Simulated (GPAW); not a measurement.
# The Y L₃ absorption edge of YTe

YTe, hexagonal, space group P6̄m2 (No. 187), a = 4.109 Å and c = 4.062 Å. The nearest neighbours of the Y atom in question are six Te at 3.12 Å. GPAW gave the spectrum, with LDA and dipole transitions into the empty bands. One of the 6 atoms of the repeated cell carries a core hole, and the excited electron sits in the lowest empty state. The lines are broadened by a Gaussian of 1.5 eV full width that widens to 3.5 eV at 25 eV.

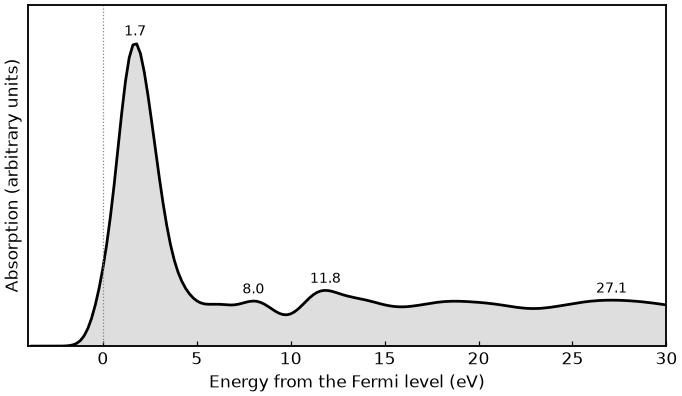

The curve peaks 1.7 eV above the Fermi level, with others at 8.0 eV, 11.8 eV, 18.7 eV and 27.1 eV. It climbs through half its greatest height at 0.5 eV. Only the L₃ part is shown: the L₂ edge isn't added. The holes repeat every 5.8 Å, close enough that they may still act on each other. The structure is taken as given: this run doesn't tell whether it is the form that the compound takes at room conditions.

Unless a measurement is named, the values are calculated.

What the underlying runs cost (GPAW, LDA, YTe, cutoff 430 eV), all on 4 MPI ranks of Intel Xeon Platinum 8375C at 2.90GHz (Ice Lake), shared host:

| run | atoms | k-mesh | spectrum's k-mesh | empty bands | core hole | wall time |
| --- | --- | --- | --- | --- | --- | --- |
| SCF | 2 | 7×7×6 | – | – | – | 8 s |
| core-level spectrum | 6 | 5×5×5 | 5×5×5 | 124 | XCH | 79 s |
